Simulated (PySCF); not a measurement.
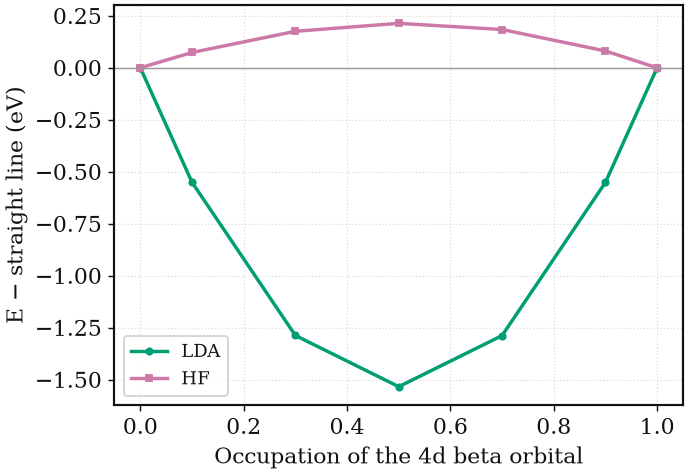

One 4d beta orbital of Rh²⁺ ([Kr] 4d⁷) is emptied in steps. The plot gives the energy less the straight line between the integer ends. PySCF, jorge-DZP-DKH, spin-free X2C-1e, unrestricted single determinants, no spin-orbit coupling.

Describe the curvature of each method.

Answer. LDA: convex (delocalisation error), largest departure −1.5 eV, removal energy 29.26 eV; HF: concave (localisation error), largest departure 0.21 eV, removal energy 26.88 eV. The NIST semi-empirical removal energy is 31.06 eV. The exact energy is a straight line between whole electron numbers.

Cost: of two timed runs behind this, the shorter took 0.53 s of wall time and the longer 3.4 s, on one thread of Arm Neoverse V1. The hosts were shared with other jobs.
